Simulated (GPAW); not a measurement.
# Cost against accuracy in the optics of GaP

Settings are changed, step by step, from a base run on GaP.

Method: DFT, PBE, plane-wave PAW (GPAW data sets), scalar-relativistic, RPA, optical limit, in GPAW 26.7.0.

### Step 1. Set-up

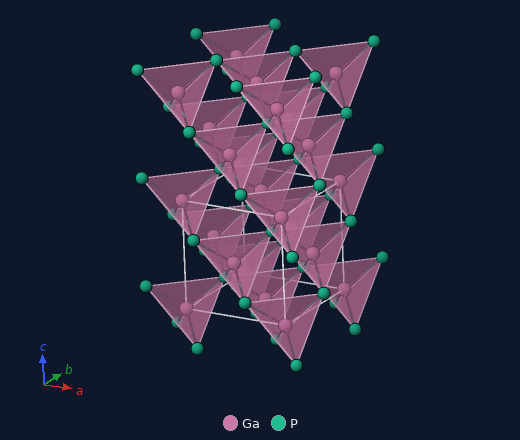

The starting structure, seen slightly off an axis (gallium pink, phosphorus teal). 1×1×2 cells are drawn. This picture shows the conventional cell, with its axes. Some periodic images of atoms are drawn too.

As a file:

```cif
data_structure
_symmetry_space_group_name_H-M 'F-43m'
_symmetry_Int_Tables_number 216
_cell_length_a 5.4505
_cell_length_b 5.4505
_cell_length_c 5.4505
_cell_angle_alpha 90.000
_cell_angle_beta 90.000
_cell_angle_gamma 90.000
_cell_volume 161.92
loop_
_atom_site_label
_atom_site_type_symbol
_atom_site_symmetry_multiplicity
_atom_site_Wyckoff_symbol
_atom_site_fract_x
_atom_site_fract_y
_atom_site_fract_z
_atom_site_occupancy
Ga1 Ga 4 a 0.00000 0.00000 0.00000 1
P1 P 4 c 0.25000 0.25000 0.25000 1
```

### Step 2. Dielectric function, RPA

Local fields let the induced charge screen the field inside the cell, which as a rule lowers ε, most along directions where the density is uneven.

Input file df.py:

```python
from gpaw.response.df import DielectricFunction

df = DielectricFunction('full.gpw', frequencies={'type': 'nonlinear', 'domega0': 0.03, 'omega2': 8},
                        ecut=50,
                        eta=0.15,
                        nbands=25,
                        txt='df.txt')
for direction in ['x']:
    df.get_dielectric_function(xc='RPA', direction=direction, filename=f'df_{direction}.csv')
```

Launch:

```console
$ OMP_NUM_THREADS=1 python df.py
```

Numbers of over 12 decimals in the logs are rounded to 6 here.

The program printed:

```text
Using integrator: PointIntegrator
NonLinearFrequencyDescriptor(from 0.000 to 43.870 eV, 448 points)
Nonperiodic BCs:  [False False False]
Using integrator: PointIntegrator
NonLinearFrequencyDescriptor(from 0.000 to 43.870 eV, 448 points)
Nonperiodic BCs:  [False False False]

Calculating chi0 body with:
    Ground state adapter containing:
    Number of spins: 1
    Number of kpoints: 1331
    Number of irreducible kpoints: 56
    Number of completely occupied states: 4
    Number of partially occupied states: 4

    Linear response parametrization:
    q_c: [0.0, 0.0, 0.0]
[...]
Calculating chi0 optical extensions with:
    Ground state adapter containing:
    Number of spins: 1
    Number of kpoints: 1331
    Number of irreducible kpoints: 56
    Number of completely occupied states: 4
    Number of partially occupied states: 4

    Linear response parametrization:
    Number of frequency points: 448
    Planewave cutoff: 50.0
    Number of bands: 25
    Number of planewaves: 27
    Broadening (eta): 0.15
Integrating chi0 head and wings.

Symmetries of q_c:
    Direct symmetries (Uq -> q): 24
    Indirect symmetries (TUq -> q): 24
In total 48 allowed symmetries.

56 groups of equivalent kpoints. 95.792637% reduction.

Integral kind: spectral function wings
```

It took 4 s on 1 thread of Arm Neoverse V1, shared host; peak memory 0.21 GiB.

Numbers from this step:

| Property | Result |
| --- | --- |
| electronic dielectric constant ε∞, mean over x, y and z (by symmetry where fewer were run) | 9.723 |
| main peak of Im epsilon, first axis | 4.466 eV |

The Im ε, E ∥ x has structure finer than the step of the table below, so its rows give means over 1 eV, whole bins alone (the curve runs from 0 to 14.0 eV). Peaks (eV: height): 4.5: 26.2, 5.3: 16.8.

Values under the direct gap are tails of Lorentzian lines. Im ε, E ∥ x against photon energy; means over each step:

| photon energy (eV) | Im ε, E ∥ x |
| --- | --- |
| 1 | 0.219 |
| 2 | 1.45 |
| 3 | 8.23 |
| 4 | 15.5 |
| 5 | 14.4 |
| 6 | 8.23 |
| 7 | 4.92 |
| 8 | 2.93 |
| 9 | 2.05 |
| 10 | 1.68 |
| 11 | 1.20 |
| 12 | 0.860 |
| 13 | 0.614 |

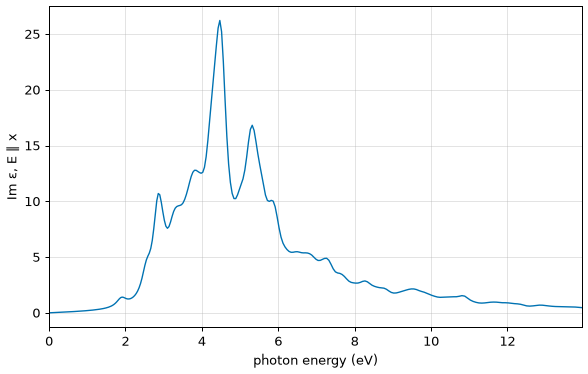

Im ε, E ∥ x, plotted against photon energy.

### Step 3. Scissors of 0.4 eV

A scissors shift moves all empty bands up rigidly, as a cheap stand-in for the quasiparticle correction.

df.py: that of step 2 with these lines changed.

```diff
@@ -6,2 +6,3 @@
                         nbands=25,
+                        eshift=0.4,
                         txt='df.txt')
```

Launch:

```console
$ OMP_NUM_THREADS=1 python df.py
```

The program printed:

```text
Using integrator: PointIntegrator
NonLinearFrequencyDescriptor(from 0.000 to 43.870 eV, 448 points)
Nonperiodic BCs:  [False False False]
Using integrator: PointIntegrator
NonLinearFrequencyDescriptor(from 0.000 to 43.870 eV, 448 points)
Nonperiodic BCs:  [False False False]

Calculating chi0 body with:
    Ground state adapter containing:
    Number of spins: 1
    Number of kpoints: 1331
    Number of irreducible kpoints: 56
    Number of completely occupied states: 4
    Number of partially occupied states: 4

    Linear response parametrization:
    q_c: [0.0, 0.0, 0.0]
[...]
Calculating chi0 optical extensions with:
    Ground state adapter containing:
    Number of spins: 1
    Number of kpoints: 1331
    Number of irreducible kpoints: 56
    Number of completely occupied states: 4
    Number of partially occupied states: 4

    Linear response parametrization:
    Number of frequency points: 448
    Planewave cutoff: 50.0
    Number of bands: 25
    Number of planewaves: 27
    Broadening (eta): 0.15
Integrating chi0 head and wings.

Symmetries of q_c:
    Direct symmetries (Uq -> q): 24
    Indirect symmetries (TUq -> q): 24
In total 48 allowed symmetries.

56 groups of equivalent kpoints. 95.792637% reduction.

Integral kind: spectral function wings
```

It took 4 s on 1 thread; peak memory 0.21 GiB.

This step gave:

| Quantity | Value |
| --- | --- |
| electronic dielectric constant ε∞, mean over x, y and z (by symmetry where fewer were run) | 8.998 |
| main peak of Im epsilon, first axis | 4.868 eV |

The Im ε has structure finer than the step of the table below, so its rows give means over 1 eV, whole bins alone (the curve runs from 0 to 14.0 eV). Peaks (eV: height): base run 4.5: 26.2, 5.3: 16.8; scissors of 0.4 eV 4.9: 26.2, 5.7: 16.8.

The runs together. Im ε against photon energy; means over each step:

| photon energy (eV) | base run | scissors of 0.4 eV |
| --- | --- | --- |
| 1 | 0.219 | 0.143 |
| 2 | 1.45 | 0.745 |
| 3 | 8.23 | 5.49 |
| 4 | 15.5 | 10.9 |
| 5 | 14.4 | 16.7 |
| 6 | 8.23 | 12.0 |
| 7 | 4.92 | 5.39 |
| 8 | 2.93 | 3.68 |
| 9 | 2.05 | 2.35 |
| 10 | 1.68 | 1.92 |
| 11 | 1.20 | 1.41 |
| 12 | 0.860 | 0.928 |
| 13 | 0.614 | 0.701 |

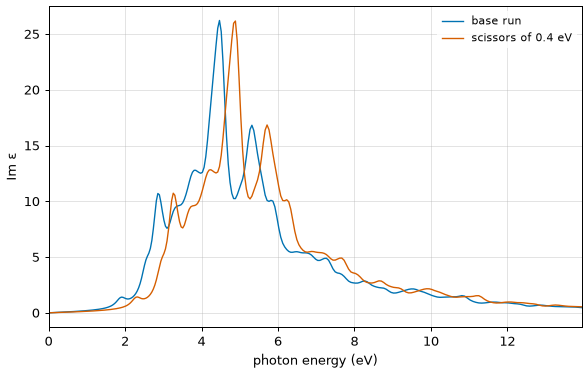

Im ε against photon energy.

ε∞ goes from 9.72 to 9.00 and the main peak goes from 4.47 to 4.87 eV, at about the same cost.

### Step 4. Scissors of 0.8 eV

df.py: that of step 3 with these lines changed.

```diff
@@ -6,3 +6,3 @@
                         nbands=25,
-                        eshift=0.4,
+                        eshift=0.8,
                         txt='df.txt')
```

Launch:

```console
$ OMP_NUM_THREADS=1 python df.py
```

The program printed:

```text
Using integrator: PointIntegrator
NonLinearFrequencyDescriptor(from 0.000 to 43.870 eV, 448 points)
Nonperiodic BCs:  [False False False]
Using integrator: PointIntegrator
NonLinearFrequencyDescriptor(from 0.000 to 43.870 eV, 448 points)
Nonperiodic BCs:  [False False False]

Calculating chi0 body with:
    Ground state adapter containing:
    Number of spins: 1
    Number of kpoints: 1331
    Number of irreducible kpoints: 56
    Number of completely occupied states: 4
    Number of partially occupied states: 4

    Linear response parametrization:
    q_c: [0.0, 0.0, 0.0]
[...]
Calculating chi0 optical extensions with:
    Ground state adapter containing:
    Number of spins: 1
    Number of kpoints: 1331
    Number of irreducible kpoints: 56
    Number of completely occupied states: 4
    Number of partially occupied states: 4

    Linear response parametrization:
    Number of frequency points: 448
    Planewave cutoff: 50.0
    Number of bands: 25
    Number of planewaves: 27
    Broadening (eta): 0.15
Integrating chi0 head and wings.

Symmetries of q_c:
    Direct symmetries (Uq -> q): 24
    Indirect symmetries (TUq -> q): 24
In total 48 allowed symmetries.

56 groups of equivalent kpoints. 95.792637% reduction.

Integral kind: spectral function wings
```

Wall time 4 s (1 thread); peak memory 0.21 GiB.

This step gave:

* electronic dielectric constant ε∞, mean over x, y and z (by symmetry where fewer were run): 8.395
* main peak of Im epsilon, first axis: 5.266 eV

The Im ε has structure finer than the step of the table below, so its rows give means over 1 eV, whole bins alone (the curve runs from 0 to 14.0 eV). Peaks (eV: height): base run 4.5: 26.2, 5.3: 16.8; scissors of 0.8 eV 5.3: 26.3, 6.1: 16.9.

The runs together. Table of Im ε by photon energy; means over each step:

| photon energy (eV) | base run | scissors of 0.8 eV |
| --- | --- | --- |
| 1 | 0.219 | 0.103 |
| 2 | 1.45 | 0.352 |
| 3 | 8.23 | 2.41 |
| 4 | 15.5 | 9.38 |
| 5 | 14.4 | 17.3 |
| 6 | 8.23 | 12.9 |
| 7 | 4.92 | 7.01 |
| 8 | 2.93 | 4.58 |
| 9 | 2.05 | 2.71 |
| 10 | 1.68 | 2.03 |
| 11 | 1.20 | 1.57 |
| 12 | 0.860 | 1.12 |
| 13 | 0.614 | 0.808 |

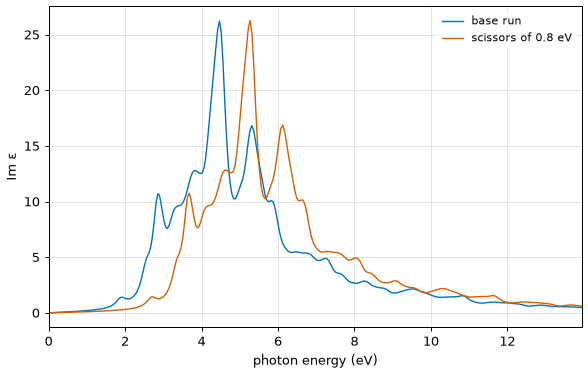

Im ε, plotted against photon energy.

ε∞ goes from 9.72 to 8.40 and the main peak goes from 4.47 to 5.27 eV, at about the same cost.

### Step 5. Scissors of 1.2 eV

df.py: that of step 4 with these lines changed.

```diff
@@ -6,3 +6,3 @@
                         nbands=25,
-                        eshift=0.8,
+                        eshift=1.2,
                         txt='df.txt')
```

Launch:

```console
$ OMP_NUM_THREADS=1 python df.py
```

The program printed:

```text
Using integrator: PointIntegrator
NonLinearFrequencyDescriptor(from 0.000 to 43.870 eV, 448 points)
Nonperiodic BCs:  [False False False]
Using integrator: PointIntegrator
NonLinearFrequencyDescriptor(from 0.000 to 43.870 eV, 448 points)
Nonperiodic BCs:  [False False False]

Calculating chi0 body with:
    Ground state adapter containing:
    Number of spins: 1
    Number of kpoints: 1331
    Number of irreducible kpoints: 56
    Number of completely occupied states: 4
    Number of partially occupied states: 4

    Linear response parametrization:
    q_c: [0.0, 0.0, 0.0]
[...]
Calculating chi0 optical extensions with:
    Ground state adapter containing:
    Number of spins: 1
    Number of kpoints: 1331
    Number of irreducible kpoints: 56
    Number of completely occupied states: 4
    Number of partially occupied states: 4

    Linear response parametrization:
    Number of frequency points: 448
    Planewave cutoff: 50.0
    Number of bands: 25
    Number of planewaves: 27
    Broadening (eta): 0.15
Integrating chi0 head and wings.

Symmetries of q_c:
    Direct symmetries (Uq -> q): 24
    Indirect symmetries (TUq -> q): 24
In total 48 allowed symmetries.

56 groups of equivalent kpoints. 95.792637% reduction.

Integral kind: spectral function wings
```

The job ended after 4 s (1 thread; peak memory 0.21 GiB).

This step gave:

| Item | Value |
| --- | --- |
| electronic dielectric constant ε∞, mean over x, y and z (by symmetry where fewer were run) | 7.885 |
| main peak of Im epsilon, first axis | 5.665 eV |

The Im ε has structure finer than the step of the table below, so its rows give means over 1 eV, whole bins alone (the curve runs from 0 to 14.0 eV). Peaks (eV: height): base run 4.5: 26.2, 5.3: 16.8; scissors of 1.2 eV 5.7: 26.3, 6.5: 16.8.

The runs together. The Im ε by photon energy; means over each step:

| photon energy (eV) | base run | scissors of 1.2 eV |
| --- | --- | --- |
| 1 | 0.219 | 0.0773 |
| 2 | 1.45 | 0.218 |
| 3 | 8.23 | 1.00 |
| 4 | 15.5 | 6.91 |
| 5 | 14.4 | 12.7 |
| 6 | 8.23 | 16.3 |
| 7 | 4.92 | 10.3 |
| 8 | 2.93 | 5.23 |
| 9 | 2.05 | 3.30 |
| 10 | 1.68 | 2.19 |
| 11 | 1.20 | 1.85 |
| 12 | 0.860 | 1.34 |
| 13 | 0.614 | 0.920 |

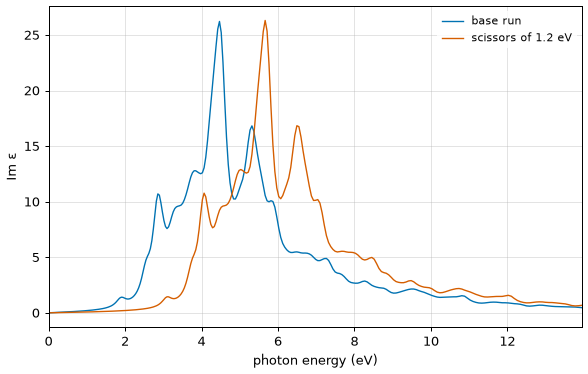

Im ε against photon energy.

ε∞ goes from 9.72 to 7.88 and the main peak goes from 4.47 to 5.67 eV, at about the same cost.

### Step 6. Scissors of 1.6 eV

df.py: that of step 5 with these lines changed.

```diff
@@ -6,3 +6,3 @@
                         nbands=25,
-                        eshift=1.2,
+                        eshift=1.6,
                         txt='df.txt')
```

Launch:

```console
$ OMP_NUM_THREADS=1 python df.py
```

The program printed:

```text
Using integrator: PointIntegrator
NonLinearFrequencyDescriptor(from 0.000 to 43.870 eV, 448 points)
Nonperiodic BCs:  [False False False]
Using integrator: PointIntegrator
NonLinearFrequencyDescriptor(from 0.000 to 43.870 eV, 448 points)
Nonperiodic BCs:  [False False False]

Calculating chi0 body with:
    Ground state adapter containing:
    Number of spins: 1
    Number of kpoints: 1331
    Number of irreducible kpoints: 56
    Number of completely occupied states: 4
    Number of partially occupied states: 4

    Linear response parametrization:
    q_c: [0.0, 0.0, 0.0]
[...]
Calculating chi0 optical extensions with:
    Ground state adapter containing:
    Number of spins: 1
    Number of kpoints: 1331
    Number of irreducible kpoints: 56
    Number of completely occupied states: 4
    Number of partially occupied states: 4

    Linear response parametrization:
    Number of frequency points: 448
    Planewave cutoff: 50.0
    Number of bands: 25
    Number of planewaves: 27
    Broadening (eta): 0.15
Integrating chi0 head and wings.

Symmetries of q_c:
    Direct symmetries (Uq -> q): 24
    Indirect symmetries (TUq -> q): 24
In total 48 allowed symmetries.

56 groups of equivalent kpoints. 95.792637% reduction.

Integral kind: spectral function wings
```

Run time: 4 s. Hardware: 1 thread; peak memory 0.21 GiB.

This step gave:

| Item | Value |
| --- | --- |
| electronic dielectric constant ε∞, mean over x, y and z (by symmetry where fewer were run) | 7.443 |
| main peak of Im epsilon, first axis | 6.065 eV |

The Im ε has structure finer than the step of the table below, so its rows give means over 1 eV, whole bins alone (the curve runs from 0 to 14.0 eV). Peaks (eV: height): base run 4.5: 26.2, 5.3: 16.8; scissors of 1.6 eV 6.1: 26.3, 6.9: 16.9.

The runs together. The Im ε by photon energy; means over each step:

| photon energy (eV) | base run | scissors of 1.6 eV |
| --- | --- | --- |
| 1 | 0.219 | 0.0602 |
| 2 | 1.45 | 0.156 |
| 3 | 8.23 | 0.556 |
| 4 | 15.5 | 4.02 |
| 5 | 14.4 | 10.1 |
| 6 | 8.23 | 17.1 |
| 7 | 4.92 | 12.7 |
| 8 | 2.93 | 6.10 |
| 9 | 2.05 | 4.17 |
| 10 | 1.68 | 2.56 |
| 11 | 1.20 | 2.00 |
| 12 | 0.860 | 1.52 |
| 13 | 0.614 | 1.02 |

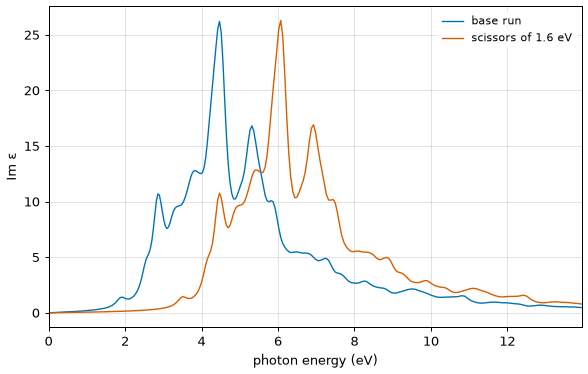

Im ε against photon energy.

ε∞ goes from 9.72 to 7.44 and the main peak goes from 4.47 to 6.07 eV, at about the same cost.

### Step 7. Scissors of 2 eV

The gap is opened by hand; the transitions move up and the static response falls.

df.py: that of step 6 with these lines changed.

```diff
@@ -6,3 +6,3 @@
                         nbands=25,
-                        eshift=1.6,
+                        eshift=2.0,
                         txt='df.txt')
```

Launch:

```console
$ OMP_NUM_THREADS=1 python df.py
```

The program printed:

```text
Using integrator: PointIntegrator
NonLinearFrequencyDescriptor(from 0.000 to 43.870 eV, 448 points)
Nonperiodic BCs:  [False False False]
Using integrator: PointIntegrator
NonLinearFrequencyDescriptor(from 0.000 to 43.870 eV, 448 points)
Nonperiodic BCs:  [False False False]

Calculating chi0 body with:
    Ground state adapter containing:
    Number of spins: 1
    Number of kpoints: 1331
    Number of irreducible kpoints: 56
    Number of completely occupied states: 4
    Number of partially occupied states: 4

    Linear response parametrization:
    q_c: [0.0, 0.0, 0.0]
[...]
Calculating chi0 optical extensions with:
    Ground state adapter containing:
    Number of spins: 1
    Number of kpoints: 1331
    Number of irreducible kpoints: 56
    Number of completely occupied states: 4
    Number of partially occupied states: 4

    Linear response parametrization:
    Number of frequency points: 448
    Planewave cutoff: 50.0
    Number of bands: 25
    Number of planewaves: 27
    Broadening (eta): 0.15
Integrating chi0 head and wings.

Symmetries of q_c:
    Direct symmetries (Uq -> q): 24
    Indirect symmetries (TUq -> q): 24
In total 48 allowed symmetries.

56 groups of equivalent kpoints. 95.792637% reduction.

Integral kind: spectral function wings
```

The job ended after 4 s (1 thread; peak memory 0.21 GiB).

Read-outs, printed or worked out from the files:

- electronic dielectric constant ε∞, mean over x, y and z (by symmetry where fewer were run): 7.059
- main peak of Im epsilon, first axis: 6.468 eV

The Im ε has structure finer than the step of the table below, so its rows give means over 0.5 eV, whole bins alone (the curve runs from 0 to 14.0 eV). Peaks (eV: height): base run 4.47: 26.2, 5.32: 16.8; scissors of 2 eV 6.49: 26.1, 7.32: 16.9.

The runs together. The Im ε by photon energy; means over each step:

| photon energy (eV) | base run | scissors of 2 eV |
| --- | --- | --- |
| 0.5 | 0.0861 | 0.0227 |
| 1.0 | 0.204 | 0.0475 |
| 1.5 | 0.495 | 0.0771 |
| 2.0 | 1.29 | 0.116 |
| 2.5 | 4.10 | 0.173 |
| 3.0 | 8.90 | 0.272 |
| 3.5 | 10.3 | 0.549 |
| 4.0 | 13.8 | 1.34 |
| 4.5 | 20.8 | 4.15 |
| 5.0 | 11.9 | 8.96 |
| 5.5 | 13.5 | 10.4 |
| 6.0 | 8.01 | 13.9 |
| 6.5 | 5.44 | 20.9 |
| 7.0 | 4.96 | 12.1 |
| 7.5 | 3.91 | 13.7 |
| 8.0 | 2.79 | 8.13 |
| 8.5 | 2.47 | 5.53 |
| 9.0 | 1.92 | 5.06 |
| 9.5 | 2.06 | 4.00 |
| 10.0 | 1.62 | 2.86 |
| 10.5 | 1.43 | 2.54 |
| 11.0 | 1.23 | 1.98 |
| 11.5 | 0.922 | 2.12 |
| 12.0 | 0.880 | 1.67 |
| 12.5 | 0.676 | 1.48 |
| 13.0 | 0.639 | 1.27 |
| 13.5 | 0.543 | 0.958 |

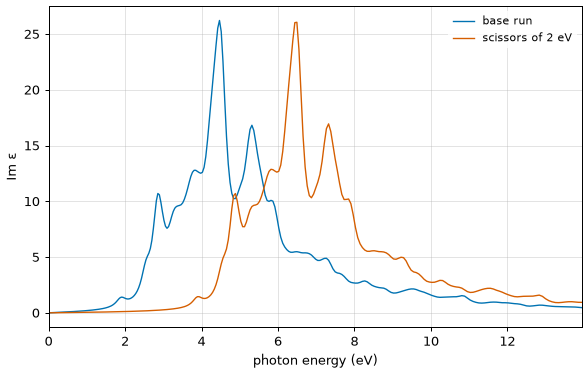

Im ε against photon energy.

ε∞ goes from 9.72 to 7.06 and the main peak goes from 4.47 to 6.47 eV, at about the same cost.

### Step 8. The ladder

Times are for 1 thread of Arm Neoverse V1, shared host. The runs compared:

| no. | run | electronic dielectric constant ε∞, mean over x, y and z (by symmetry where fewer were run) | main peak of Im epsilon, first axis (eV) | time | memory (GiB) |
| --- | --- | --- | --- | --- | --- |
| 1 | dielectric function, RPA | 9.723 | 4.466 | 4 s | 0.21 |
| 2 | scissors of 0.4 eV | 8.998 | 4.868 | 4 s | 0.21 |
| 3 | scissors of 0.8 eV | 8.395 | 5.266 | 4 s | 0.21 |
| 4 | scissors of 1.2 eV | 7.885 | 5.665 | 4 s | 0.21 |
| 5 | scissors of 1.6 eV | 7.443 | 6.065 | 4 s | 0.21 |
| 6 | scissors of 2 eV | 7.059 | 6.468 | 4 s | 0.21 |

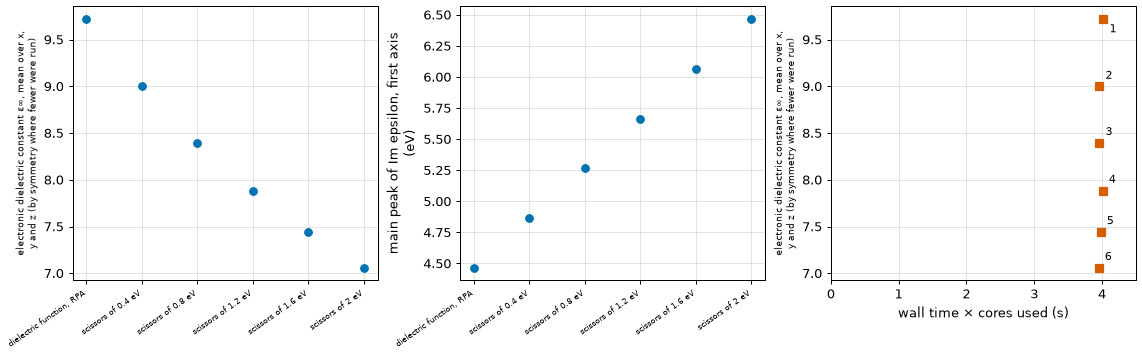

The series as plots; the last panel sets the first result against cost, with the runs numbered as in the table.

### Step 9. What came out

| Item | Value |
| --- | --- |
| electronic dielectric constant ε∞, mean over x, y and z (by symmetry where fewer were run) (RPA) | 9.72 |
| main peak of Im epsilon, first axis | 4.47 eV |

What this shows: ε∞ moves most in “scissors of 2 eV” (-27 %), “scissors of 1.6 eV” (-23 %) and “scissors of 1.2 eV” (-19 %). Local fields change the static value along x from 10.66 to 9.72 (-9 %). Across the runs of step 8 the electronic dielectric constant ε∞, mean over x, y and z (by symmetry where fewer were run) runs from 7.06 (scissors of 2 eV) to 9.72 (dielectric function, RPA). Excitons and phonon-assisted transitions are missing; PBE gaps are as a rule too small, which pulls the onset down and ε∞ up. The sum runs over mesh points, so small or evenly spaced maxima can still be ripples of the mesh.

[Machine, clock and banner lines and Python warnings are left out of the logs.]

[Logs are printed without paths, hosts, clocks, repeated set-up lines and the standing remarks that a program may print on its own settings, such as how far it seeks lower states.]

[Hosts, paths, dates, database ids (printed as entryN), source tags and the programs' standing remarks are cut or masked in the printed files.]
